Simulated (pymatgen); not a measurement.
# B₅H₉ seen with X-rays and with neutrons

B₅H₉ in the tetragonal space group I4mm; a = 7.160 Å and c = 5.380 Å. Both patterns were computed from this one structure by kinematic theory, for Cu Kα₁ radiation (1.5406 Å) and neutrons of 1.622 Å (nuclear scattering alone). The axis Q = 4π sin θ/λ doesn’t depend on the wavelength, so lines of the same planes stand at the same place.

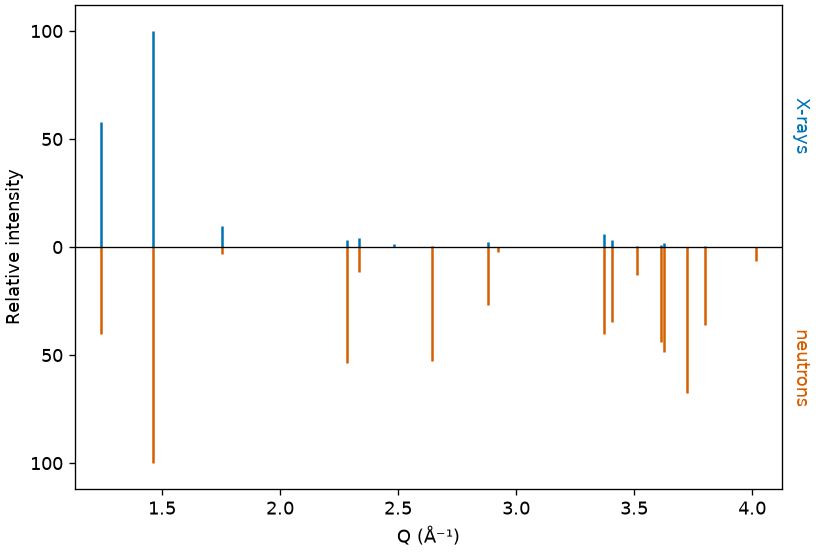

(101), at d = 4.301 Å, is the strongest line with both in the range shown. (112) goes from 1 % with X-rays to 53 % with neutrons. X-rays scatter from electrons, so B with 5 of them outweighs H with 1, and the atoms' scattering falls off towards high Q. Neutrons scatter from nuclei, without such a fall-off, and with scattering lengths that have nothing to do with the number of electrons: 5.3 fm for B and −3.7 fm for H. The negative sign of H means a phase opposite to that of the other nuclei. The X-ray pattern was computed with B factors of 1.3 to 1.9 Å², the neutron pattern with a B factor of 0.4 Å². Both patterns are scaled to their strongest line in the range shown; lines under about 1 % are missing.

Measured cost of the runs behind these results (pymatgen, B5H9), all on 1 thread of Arm Neoverse V2, shared host:

| run | wall time |
| --- | --- |
| X-ray powder pattern | 1.2 s |
| neutron powder pattern | 1.2 s |
